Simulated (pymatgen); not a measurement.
# NaIn seen with X-rays and with neutrons

NaIn, cubic, space group Fd3̄m (No. 227), a = 7.312 Å. The two patterns below are simulations from the same structure, for X-rays of 0.5 Å and neutrons of 1.5402 Å (without magnetic scattering). The axis Q = 4π sin θ/λ doesn’t depend on the wavelength, so lines of the same planes stand at the same place.

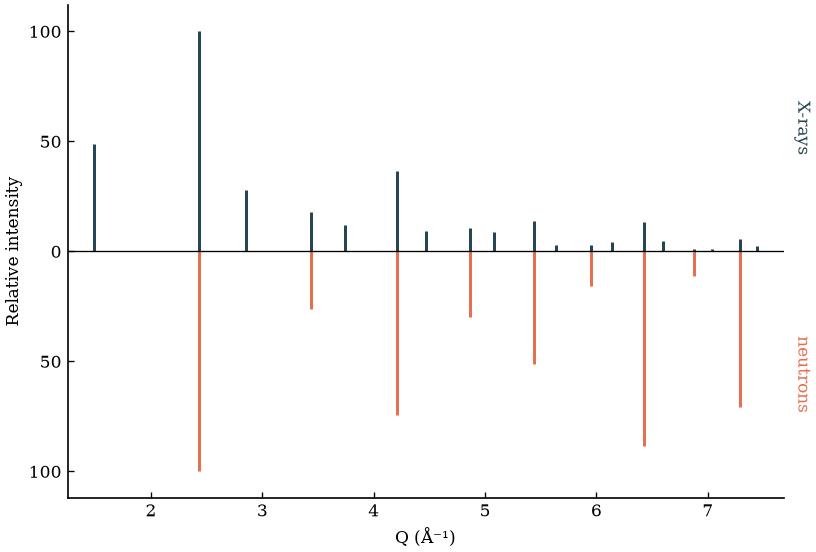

(220), at d = 2.585 Å, is the strongest line with both in the range shown. (642) goes from 13 % with X-rays to 89 % with neutrons. X-rays scatter from electrons, so In with 49 of them outweighs Na with 11, and the atoms' scattering falls off towards high Q. Neutrons scatter from nuclei, without such a fall-off, and with scattering lengths that have nothing to do with the number of electrons: 4.1 fm for In and 3.6 fm for Na. The X-ray pattern was computed with B factors of 0.8 to 1.1 Å², the neutron pattern with the atoms at rest. Both patterns are scaled to their strongest line in the range shown; lines under about 0.5 % are missing.

Measured cost of the runs behind these results (pymatgen, NaIn), all on 1 thread of Arm Neoverse V2, shared host:

| run | wall time |
| --- | --- |
| X-ray powder pattern | 1.3 s |
| neutron powder pattern | 1.3 s |
